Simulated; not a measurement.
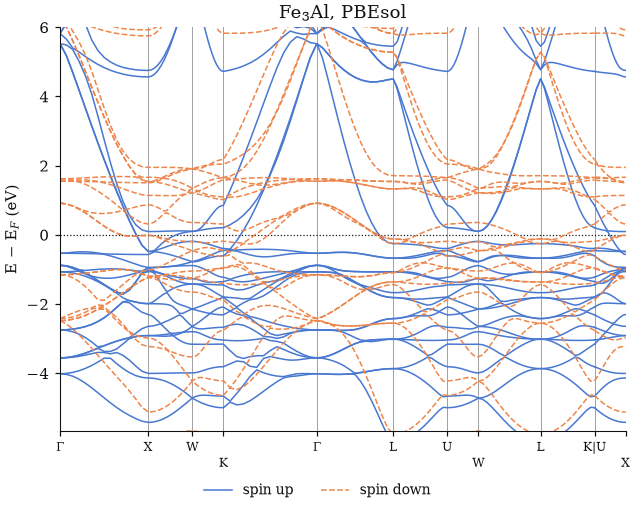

Band structure. Energies are counted from the Fermi level.

**Which Bravais lattice do the labels of the path belong to?**

A face-centred cubic lattice: the path Γ–X–W–K–Γ–L–U–W–L–K|U–X runs through the special points of its Brillouin zone.

System: Fe3Al, space group Fm-3m, 4 atoms in the primitive cell; cubic a = 5.774 Å.

Level of theory: PBEsol, built-in PAW, collinear spin, ferromagnetic start, no spin-orbit coupling, 7×7×7 k mesh, 420 eV cutoff, Fermi-Dirac smearing of 0.05 eV.

**Is there a gap at the Fermi level?**

A metal: 2 spin-up and 3 spin-down bands cross the Fermi level along this path.

**Which levels at W lie nearest to the Fermi level?**

At W the nearest levels lie 0.19 eV below and 0.10 eV above the Fermi level.

The run ends ferromagnetic, with 5.98 μB a cell. The magnetic state is the one that this start led to; another may lie lower. The PAW data sets were made with another functional. The cell is at −10 GPa in this functional. The cell comes from a database of computed structures, and whether it is the stable form of this composition wasn't checked.

Run time: a run of the PBEsol band structure behind this (4 atoms in its input) took 39 s on one thread of Intel Xeon at 2.3 GHz, with a peak memory of 0.51 GiB. The command was `dft run input.yaml --threads 1 --pin off --max-ram 3584MiB --backend cpu --events-out ev --progress --plain --runs-dir out`. The host was shared, so the time is rough. The program was a development build.
